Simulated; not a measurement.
## Magnetic state of EuMn2As2 from several starts

Does EuMn2As2 prefer parallel or opposed moments?

Program: an electronic-structure code. Level of theory: PBE with U = 6 eV on Eu f; plane-wave spin-polarised DFT, collinear, PAW, self-consistent single point; PAW set soft_1. Results are calculated unless marked as measured.

## 1. The structure

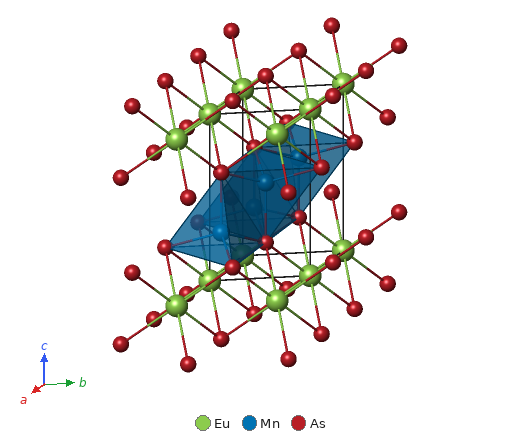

The cell as given, slightly off an axis (europium green, manganese blue, arsenic red). 2×1×1 cells are drawn. Some periodic images of atoms are drawn too.

## 2. Start 1: ferro +++

The first start has every moment pointing the same way.

input.yaml reads:

```yaml
crystal:
  lattice:
    - [4.287, 0.0, 0.0]
    - [-2.1435, 3.712650906, 0.0]
    - [0.0, 0.0, 7.225]
  atoms:
    - { symbol: Eu, position: [0.0, 0.0, 0.0], spin: 7.0 }
    - { symbol: Mn, position: [0.3333333333, 0.6666666667, 0.62], spin: 3.5 }
    - { symbol: Mn, position: [0.6666666667, 0.3333333333, 0.38], spin: 3.5 }
    - { symbol: As, position: [0.3333333333, 0.6666666667, 0.26] }
    - { symbol: As, position: [0.6666666667, 0.3333333333, 0.74] }
magnetization:
  spin_polarized: true
kpoints:
  mp_grid: { grid: [8, 8, 4] }
hamiltonian:
  xc: pbe
  hubbard:
    sites: [{ species: Eu, l: f, u_eff: 6.0 }]
    projectors: ortho-atomic
  pseudopotentials: { kind: paw, paw: { folder: soft_1 } }
scf:
  occupations: { method: fermi_dirac, width: 0.05 }
  lower_state_search: "off"
checkpoint:
  write: ground.run
  compress: false
  write_wavefunctions: false
  write_every: 100000
```

Started as:

```
$ dft run input.yaml --threads 4 --pin off --max-ram 8192MiB --backend cpu --events-out ev --progress --plain --runs-dir out
```

Numbers of over 12 decimals in the logs are rounded to 6 here.

Output:

```text
Engine: dft, aarch64-unknown-linux-gnu
Pseudopotentials: kind: paw
Pseudopotential: Eu, paw, valence charge 17, recommended cutoff 420 eV (normal), soft_1/Eu.paw
Pseudopotential: Mn, paw, valence charge 15, recommended cutoff 420 eV (normal), soft_1/Mn.paw
Pseudopotential: As, paw, valence charge 15, recommended cutoff 420 eV (normal), soft_1/As.paw
Functional definition: PBE
  parameter kappa = 0.804
  parameter beta = 0.066725
  exchange = pbe_x(kappa = kappa, mu = beta*pi^2/3)
  correlation = pbe_c(beta = beta)
Crystal: 5 atoms, lattice volume = 114.994 Å³
Basis set: ecut = 420 eV, 2251 PW (Γ)
Bands: 55, of which v1, the nominal top of the filled ones, is band 39 counted from 1 (38 counted from 0)
Symmetry: 12 space group operations
Space group: P-3m1 (ITA 164), of the structure as read, at distance tolerance 4.9e-5 Å
Magnetic group: BNS 164.85 (UNI 1315), of the structure as read, at distance tolerance 4.9e-5 Å
k-points: 35 of 256
Non-local potential: Eu, projectors of the file, l = 0: 3, l = 1: 2, l = 2: 2, l = 3: 3
Non-local potential: Mn, projectors of the file, l = 0: 3, l = 1: 2, l = 2: 3, l = 3: 1
Non-local potential: As, projectors of the file, l = 0: 2, l = 1: 2, l = 2: 3, l = 3: 1
PAW form: soft (Blöchl's): semilocal exchange-correlation on the pseudo side does not see the compensation charge
PAW one-centre angular grid: Eu, 590 points (default); XC on 64 Gauss nodes
PAW one-centre angular grid: Mn, 590 points (default); XC on 64 Gauss nodes
PAW one-centre angular grid: As, 590 points (default); XC on 64 Gauss nodes
Initial density: superposition of atomic densities (chi_scale 0.1, normalization cell)
Starting moments: Σ|m| = 14 μB on 3 of 5 sites
Initial wavefunctions: pseudopotential atomic-orbital guess
Functional: x = pbe(κ = 0.804, μ = 0.219515), c = pbe(β = 0.066725)
SCF iter   1: F=—  HF=-26276.223742 eV  |F-HF|=—  |Δ(HF+E_count)|=         —  Δρ=1.74e-1 (↑1.74e-1 ↓1.28e-1)  dr2=3.51e0  dr2_m=2.36e1  M=14.896 μB ∫|m|=15.159 μB  β_m=1.00  ethr=3.10e-3  ⟨swp⟩=5.6  Hψ=12810  notcnv=0
preconditioner: auto → Kerker (q_TF=auto, 2.552 Å⁻¹)  [metal: Δε(μ)=0.008 eV  Ē_g=9.645 eV  σ=0.050 eV  W_gap=0.04  n_scr=34 (ndim 8)  ℏωp=21.6 eV  f_vac=0.002  D(μ)=9.61/eV (n_scr^D=122)]
spin=Collinear: Kerker preconditioning applied to the charge; magnetization (m = ρ↑ − ρ↓) channel mixes plain (no charge-response kernel on spin).
SCF iter   2: F=—  HF=-26270.710811 eV  |F-HF|=—  |Δ(HF+E_count)|=    5.51e0  Δρ=3.41e-2 (↑3.41e-2 ↓1.59e-2)  dr2=1.07e0  dr2_m=5.25e-1  M=15.190 μB ∫|m|=15.511 μB  β_m=1.00  ethr=3.10e-3  ⟨swp⟩=3.0  Hψ=8890  notcnv=0  defer=344
SCF iter   3: F=—  HF=-26272.972250 eV  |F-HF|=—  |Δ(HF+E_count)|=    2.26e0  Δρ=1.28e-2 (↑1.28e-2 ↓6.92e-3)  dr2=4.46e-1  dr2_m=3.43e-2  M=15.348 μB ∫|m|=15.658 μB  β_m=1.00  ethr=1.39e-3  ⟨swp⟩=3.2  Hψ=7284  notcnv=0  defer=342
SCF iter   4: F=—  HF=-26275.555698 eV  |F-HF|=—  |Δ(HF+E_count)|=    2.58e0  Δρ=6.53e-3 (↑6.53e-3 ↓3.47e-3)  dr2=6.84e-2  dr2_m=1.64e-2  M=15.370 μB ∫|m|=15.681 μB  β_m=0.30  ethr=5.79e-4  ⟨swp⟩=3.3  Hψ=7071  notcnv=0  defer=340
SCF iter   5: F=—  HF=-26277.304225 eV  |F-HF|=—  |Δ(HF+E_count)|=    1.75e0  Δρ=5.93e-3 (↑2.10e-3 ↓5.93e-3)  dr2=5.78e-2  dr2_m=1.09e-2  M=15.503 μB ∫|m|=15.795 μB  β_m=1.00  ethr=8.88e-5  ⟨swp⟩=2.9  Hψ=7967  notcnv=0  defer=338
SCF iter   6: F=—  HF=-26277.940386 eV  |F-HF|=—  |Δ(HF+E_count)|=   6.36e-1  Δρ=3.49e-3 (↑3.49e-3 ↓3.14e-3)  dr2=1.86e-2  dr2_m=5.58e-3  M=15.559 μB ∫|m|=15.844 μB  β_m=0.30  ethr=7.51e-5  ⟨swp⟩=2.6  Hψ=6777  notcnv=0  defer=338
SCF iter   7: F=—  HF=-26278.402052 eV  |F-HF|=—  |Δ(HF+E_count)|=   4.62e-1  Δρ=2.44e-3 (↑2.44e-3 ↓1.88e-3)  dr2=1.98e-3  dr2_m=4.50e-3  M=15.555 μB ∫|m|=15.840 μB  β_m=0.30  ethr=2.41e-5  ⟨swp⟩=2.5  Hψ=8484  notcnv=0  defer=336
Mixer restart at iter 7: flushing history
spin-set hold released at iteration 7 (site moments contracting): the magnetisation degrees of freedom join the quasi-Newton model from the next iteration; the mixer history was flushed
SCF iter   8: F=—  HF=-26278.550874 eV  |F-HF|=—  |Δ(HF+E_count)|=   1.49e-1  Δρ=2.29e-3 (↑2.24e-3 ↓2.29e-3)  dr2=1.88e-3  dr2_m=5.10e-3  M=15.599 μB ∫|m|=15.877 μB  β_m=0.64  ethr=2.58e-6  ⟨swp⟩=2.0  Hψ=6752  notcnv=0  defer=336
SCF iter   9: F=—  HF=-26278.700806 eV  |F-HF|=—  |Δ(HF+E_count)|=   1.50e-1  Δρ=2.25e-3 (↑2.25e-3 ↓7.03e-4)  dr2=3.47e-3  dr2_m=1.76e-3  M=15.693 μB ∫|m|=15.956 μB  β_m=0.71  ethr=2.44e-6  ⟨swp⟩=3.0  Hψ=8380  notcnv=0  defer=335
SCF iter  10: F=—  HF=-26278.701770 eV  |F-HF|=—  |Δ(HF+E_count)|=   9.64e-4  Δρ=1.94e-3 (↑4.45e-4 ↓1.94e-3)  dr2=8.36e-3  dr2_m=9.37e-4  M=15.748 μB ∫|m|=16.004 μB  β_m=0.71  ethr=2.44e-6  ⟨swp⟩=2.1  Hψ=6944  notcnv=0  defer=335
SCF iter  11: F=—  HF=-26278.701225 eV  |F-HF|=—  |Δ(HF+E_count)|=   5.45e-4  Δρ=3.00e-4 (↑3.00e-4 ↓2.39e-4)  dr2=4.38e-4  dr2_m=3.07e-5  M=15.750 μB ∫|m|=16.005 μB  β_m=0.65  ethr=2.44e-6  ⟨swp⟩=2.1  Hψ=6560  notcnv=0  defer=335
SCF iter  12: F=—  HF=-26278.701204 eV  |F-HF|=—  |Δ(HF+E_count)|=   2.06e-5  Δρ=2.63e-4 (↑2.63e-4 ↓1.52e-4)  dr2=3.56e-4  dr2_m=2.27e-5  M=15.755 μB ∫|m|=16.009 μB  β_m=0.56  ethr=5.69e-7  ⟨swp⟩=2.0  Hψ=5562  notcnv=0  defer=332
SCF iter  13: F=—  HF=-26278.701167 eV  |F-HF|=—  |Δ(HF+E_count)|=   3.72e-5  Δρ=9.12e-5 (↑9.12e-5 ↓7.66e-5)  dr2=9.94e-5  dr2_m=3.49e-6  M=15.754 μB ∫|m|=16.008 μB  β_m=0.78  ethr=4.62e-7  ⟨swp⟩=1.6  Hψ=3805  notcnv=0  defer=332
SCF iter  14: F=—  HF=-26278.701163 eV  |F-HF|=—  |Δ(HF+E_count)|=   3.87e-6  Δρ=3.65e-5 (↑3.65e-5 ↓1.75e-5)  dr2=5.17e-6  dr2_m=3.93e-7  M=15.750 μB ∫|m|=16.004 μB  β_m=0.85  ethr=1.29e-7  ⟨swp⟩=1.6  Hψ=3924  notcnv=0  defer=332
SCF iter  15: F=—  HF=-26278.701163 eV  |F-HF|=—  |Δ(HF+E_count)|=   5.77e-8  Δρ=1.22e-5 (↑9.13e-6 ↓1.22e-5)  dr2=1.04e-6  dr2_m=1.93e-8  M=15.750 μB ∫|m|=16.004 μB  β_m=0.76  ethr=6.71e-9  ⟨swp⟩=2.0  Hψ=5812  notcnv=0  defer=332
SCF iter  16: F=—  HF=-26278.701163 eV  |F-HF|=—  |Δ(HF+E_count)|=   2.09e-7  Δρ=9.81e-6 (↑9.81e-6 ↓6.22e-6)  dr2=4.22e-7  dr2_m=1.50e-8  M=15.750 μB ∫|m|=16.004 μB  β_m=0.88  ethr=1.35e-9  ⟨swp⟩=2.0  Hψ=5678  notcnv=0  defer=332
SCF iter  17: F=-26278.701163 eV  HF=-26278.701163 eV  |F-HF|=3.35e-8  |Δ(HF+E_count)|=   5.60e-8  Δρ=4.14e-6 (↑4.14e-6 ↓3.25e-6)  dr2=6.76e-8  dr2_m=2.06e-9  M=15.749 μB ∫|m|=16.004 μB  ethr=1.30e-10  ⟨swp⟩=11.0  Hψ=15985  notcnv=0
SCF 1 converged in 17 iterations: F = -26278.701163 eV  dr2 = 6.76e-8
  greatest PAW one-centre occupation: 1.000 electrons in one spin orbital (limit 2), on the Eu atom at site 0 (counted from 0), in its partial waves of l = 0
SCF converged after 17 iterations
Magnetization: 15.7494 μB (46.3747 up, 30.6253 down)
Absolute magnetization: 16.0046 μB (∫|ρ↑−ρ↓|, with the PAW one-centre terms)
Spin contamination: 0.1753 ħ² per cell (⟨S²⟩ above its minimum at these occupations)
Per-site moments (μB) at R_I (Å): [(6.950533, 1.281733), (3.901304, 1.072913), (3.901304, 1.072913), (-0.042735, 1.072913), (-0.042735, 1.072913)]
Free energy (F): -26278.701163 eV
Harris-Foulkes:  -26278.701163 eV  (|F-HF|=3.35e-8)
Internal energy: -26278.665231 eV  (E = F + TS)
E sigma→0 (E₀):  -26278.683197 eV
Entropy (-TS):   -0.035932 eV (-7.186 meV/atom)
Fermi energy:    10.432823 eV
--- Per-component energies (eV) ---
  E_band       = -1093.339364
  E_kinetic    = 1114.645279
  E_local      = -11342.804395  (includes V_loc(G=0)·N_el)
  E_nonlocal   = 824.021871
  E_hartree    = 5105.368983
  E_xc         = -501.239596
  E_vxc        = -591.752682  (∫ρ·V_xc dr)
  E_hubbard    = 0.203090  (on-site DFT+U / exact-exchange correction)
  E_vhub       = -20.443954  (the Hubbard potential's part of the band-sum identity)
  E_paw        = -13158.398138  (= ΣΔE_a)
  E_vpaw       = -1287.720640  (= ΣTr[D̂ρ^β])
  E_aug_tail   = 0.000197  (compensation charges beyond the density's cutoff)
  E_ewald      = -8320.462523
  E_smearing   = -0.035932  (= −TS)
  E_closure    = 0.000000  (closes the sum)
  Σ components = -26278.701163   (vs F -26278.701163, Δ=0.00e0)
Occupation matrices written to <dir>
```

It took 13 s on 4 threads of Arm Neoverse V2, shared host; peak memory 0.77 GiB.

In the SCF lines HF is the Harris–Foulkes energy and dr2 the Hartree energy of the density residual, in eV; the loop may stop once dr2 is under the threshold and the program's other checks hold. Hψ counts applications of the Hamiltonian.

Site moment by atom:

```csv
atom,site moment (μB)
Eu1,6.95
Mn2,3.90
Mn3,3.90
As4,-0.04
As5,-0.04
```

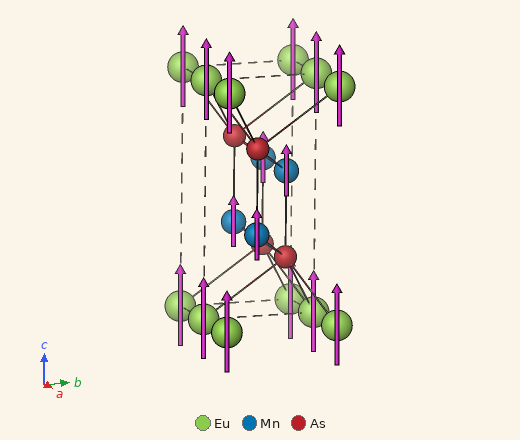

Site moment as arrows, the longest 6.95 μB. Up and down stand for the sign. Arrows give size and sign along the axis of quantisation, drawn up and down the page. Bonds to atoms that aren't drawn are left out. 2×1×1 cells are drawn. Some periodic images of atoms are drawn too.

The run ends ferromagnetic, with moments up to 6.95 μB.

## 3. Run 2 (antiferro q=(0,0,1/2) +−+−+−)

Wavevectors q are in fractions of the reciprocal vectors of the first cell as typed.

Opposed moments come next; the k mesh has the same density, so that energies compare.

This order needs a doubled cell of 10 atoms.

input.yaml, the sections that differ from step 2:

```yaml
crystal:
  lattice:
    - [4.287, 0.0, 0.0]
    - [-2.1435, 3.712650906, 0.0]
    - [0.0, 0.0, 14.45]
  atoms:
    - { symbol: Eu, position: [0.0, 0.0, 0.0], spin: 7.0 }
    - { symbol: Eu, position: [0.0, 0.0, 0.5], spin: -7.0 }
    - { symbol: Mn, position: [0.3333333333, 0.6666666667, 0.31], spin: 3.5 }
    - { symbol: Mn, position: [0.3333333333, 0.6666666667, 0.81], spin: -3.5 }
    - { symbol: Mn, position: [0.6666666667, 0.3333333333, 0.19], spin: 3.5 }
    - { symbol: Mn, position: [0.6666666667, 0.3333333333, 0.69], spin: -3.5 }
    - { symbol: As, position: [0.3333333333, 0.6666666667, 0.13] }
    - { symbol: As, position: [0.3333333333, 0.6666666667, 0.63] }
    - { symbol: As, position: [0.6666666667, 0.3333333333, 0.37] }
    - { symbol: As, position: [0.6666666667, 0.3333333333, 0.87] }
kpoints:
  mp_grid: { grid: [8, 8, 2] }
# magnetization, hamiltonian, scf, checkpoint: as in step 2
```

Output:

```text
[...]
Crystal: 10 atoms, lattice volume = 229.988 Å³
Basis set: ecut = 420 eV, 4483 PW (Γ)
Bands: 110, of which v1, the nominal top of the filled ones, is band 77 counted from 1 (76 counted from 0)
Symmetry: 6 space group operations
[...]
k-points: 20 of 128 (time reversal used)
[...]
Starting moments: Σ|m| = 28 μB on 6 of 10 sites
Starting magnetic order: antiferromagnet; a translation exchanges its spin sublattices: spin-degenerate at every k-point
[...]
SCF iter   1: F=—  HF=-52552.501660 eV  |F-HF|=—  |Δ(HF+E_count)|=         —  Δρ=1.52e-1 (↑1.52e-1 ↓1.52e-1)  dr2=7.18e0  dr2_m=4.70e1  M=0.000 μB ∫|m|=29.553 μB  β_m=1.00  ethr=3.10e-3  ⟨swp⟩=5.8  Hψ=7599  notcnv=0  defer=27
[...]
SCF iter  17: F=—  HF=-52557.433593 eV  |F-HF|=—  |Δ(HF+E_count)|=   3.15e-4  Δρ=9.39e-4 (↑9.39e-4 ↓9.39e-4)  dr2=1.69e-2  dr2_m=1.35e-4  M=0.000 μB ∫|m|=31.262 μB  β_m=0.30  ethr=4.54e-7  ⟨swp⟩=2.0  Hψ=3023  notcnv=0  defer=399
[...]
spin-set hold released at iteration 17 (site moments' squared step at or under half its running peak, from the soft ceiling on): the magnetisation degrees of freedom join the quasi-Newton model from the next iteration; the mixer history was flushed
SCF iter  18: F=—  HF=-52557.433717 eV  |F-HF|=—  |Δ(HF+E_count)|=   1.23e-4  Δρ=5.11e-4 (↑5.11e-4 ↓5.11e-4)  dr2=4.80e-3  dr2_m=4.99e-5  M=0.000 μB ∫|m|=31.246 μB  β_m=0.46  ethr=4.54e-7  ⟨swp⟩=2.0  Hψ=3351  notcnv=0  defer=399
[...]
SCF iter  27: F=-52557.433789 eV  HF=-52557.433789 eV  |F-HF|=3.23e-9  |Δ(HF+E_count)|=   1.18e-8  Δρ=9.34e-7 (↑9.34e-7 ↓9.34e-7)  dr2=2.50e-8  dr2_m=6.77e-11  M=0.000 μB ∫|m|=31.252 μB  ethr=5.08e-11  ⟨swp⟩=2.0  Hψ=5306  notcnv=0
SCF 1 converged in 27 iterations: F = -52557.433789 eV  dr2 = 2.50e-8
[...]
SCF converged after 27 iterations
an eigenvalue changed by more than its tolerance at an iteration that met the thresholds in force, so the SCF went on 1 time: the last check found none over its tolerance
Magnetization: 0.0000 μB (77.0000 up, 77.0000 down)
Absolute magnetization: 31.2536 μB (∫|ρ↑−ρ↓|, with the PAW one-centre terms)
[...]
Per-site moments (μB) at R_I (Å): [(6.889143, 1.281733), (-6.889143, 1.281733), (3.829142, 1.072913), (-3.829142, 1.072912), (3.821082, 1.072913), (-3.821082, 1.072912), (-0.059538, 1.072913), (0.059538, 1.072912), (-0.021954, 1.072913), (0.021954, 1.072912)]
Free energy (F): -52557.433789 eV
[...]
Internal energy: -52557.341877 eV  (E = F + TS)
E sigma→0 (E₀):  -52557.387833 eV
Entropy (-TS):   -0.091912 eV (-9.191 meV/atom)
Fermi energy:    10.434130 eV
[...]
Occupation matrices written to <dir>
```

Elapsed: 38 s, on 4 threads; peak memory 1.3 GiB.

Site moment by atom:

```csv
atom,site moment (μB)
Eu1,6.89
Eu2,-6.89
Mn3,3.83
Mn4,-3.83
Mn5,3.82
Mn6,-3.82
As7,-0.06
As8,0.06
As9,-0.02
As10,0.02
```

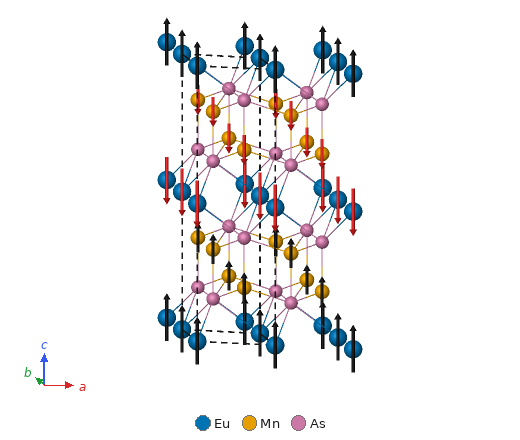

Site moment as arrows, the longest 6.89 μB. Up and down stand for the sign. Arrows give size and sign along the axis of quantisation, drawn up and down the page. The two directions have two colours. Bonds to atoms that aren't drawn are left out. 2×2×1 cells are drawn. Some periodic images of atoms are drawn too.

The run ends antiferromagnetic, with moments up to 6.89 μB, 3.15 meV an atom below the first run in free energy.

## 4. Order 3, typed as antiferro q=(0,1/2,0) +−+−−+

The density is converged from the given moments; the state reached depends on that start.

This order needs a doubled cell of 10 atoms.

This run holds the same structure in another cell (b 4.287 → 8.574 Å, c 14.450 → 7.225 Å).

input.yaml, the sections that differ from step 3:

```yaml
crystal:
  lattice:
    - [4.287, 0.0, 0.0]
    - [-4.287, 7.425301812, 0.0]
    - [0.0, 0.0, 7.225]
  atoms:
    - { symbol: Eu, position: [0.0, 0.0, 0.0], spin: 7.0 }
    - { symbol: Eu, position: [0.0, 0.5, 0.0], spin: -7.0 }
    - { symbol: Mn, position: [0.3333333333, 0.3333333334, 0.62], spin: 3.5 }
    - { symbol: Mn, position: [0.3333333333, 0.8333333333, 0.62], spin: -3.5 }
    - { symbol: Mn, position: [0.6666666667, 0.1666666666, 0.38], spin: -3.5 }
    - { symbol: Mn, position: [0.6666666667, 0.6666666666, 0.38], spin: 3.5 }
    - { symbol: As, position: [0.3333333333, 0.3333333334, 0.26] }
    - { symbol: As, position: [0.3333333333, 0.8333333333, 0.26] }
    - { symbol: As, position: [0.6666666667, 0.1666666666, 0.74] }
    - { symbol: As, position: [0.6666666667, 0.6666666666, 0.74] }
kpoints:
  mp_grid: { grid: [8, 4, 4] }
# magnetization, hamiltonian, scf, checkpoint: as in step 3
```

Output:

```text
[...]
Crystal: 10 atoms, lattice volume = 229.988 Å³
Basis set: ecut = 420 eV, 4491 PW (Γ)
Bands: 110, of which v1, the nominal top of the filled ones, is band 77 counted from 1 (76 counted from 0)
Symmetry: 4 space group operations
[...]
k-points: 46 of 128
[...]
Starting moments: Σ|m| = 28 μB on 6 of 10 sites
[...]
Free energy (F): -52558.643571 eV
[...]
Internal energy: -52558.640428 eV  (E = F + TS)
E sigma→0 (E₀):  -52558.642000 eV
Entropy (-TS):   -0.003143 eV (-0.314 meV/atom)
Fermi energy:    10.295938 eV
[...]
Occupation matrices written to <dir>
[key lines of the parts left out:]
SCF converged after 19 iterations
Magnetization: -0.0000 μB (77.0000 up, 77.0000 down)
```

Run time: 71 s. Hardware: 4 threads; peak memory 2.3 GiB.

Site moment by atom:

| atom | site moment (μB) |
| --- | --- |
| Eu1 | 6.89 |
| Eu2 | -6.89 |
| Mn3 | 3.84 |
| Mn4 | -3.84 |
| Mn5 | -3.84 |
| Mn6 | 3.84 |
| As7 | 0.01 |
| As8 | -0.01 |
| As9 | -0.01 |
| As10 | 0.01 |

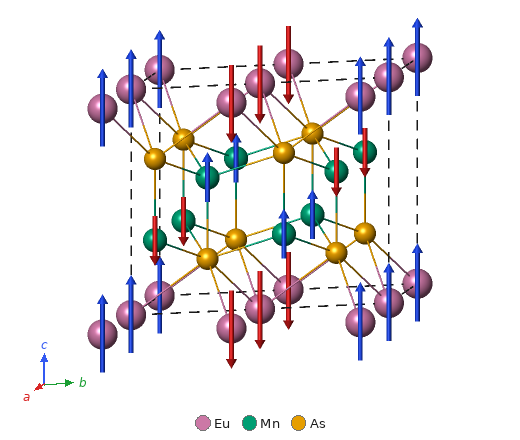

Site moment as arrows, the longest 6.89 μB. Up and down stand for the sign. Arrows give size and sign along the axis of quantisation, drawn up and down the page. The two directions have two colours. Bonds to atoms that aren't drawn are left out. 2×1×1 cells are drawn. Some periodic images of atoms are drawn too.

The run ends antiferromagnetic, with moments up to 6.89 μB, 124 meV an atom below the first run in free energy.

(Continued in part 2 of 2.)

[Logs and program files are shortened in this print: banners, set-up blocks, solver, clock and traceback lines can be left out without a mark of their own.]

[Logs are printed without paths, hosts, clocks, repeated set-up lines and the standing remarks that a program may print on its own settings, such as how far it seeks lower states.]

[Hosts, paths, dates, database ids (printed as entryN), source tags and the programs' standing remarks are cut or masked in the printed files.]

[Where a cell is said to come from a database of computed structures, the database is the Materials Project.]
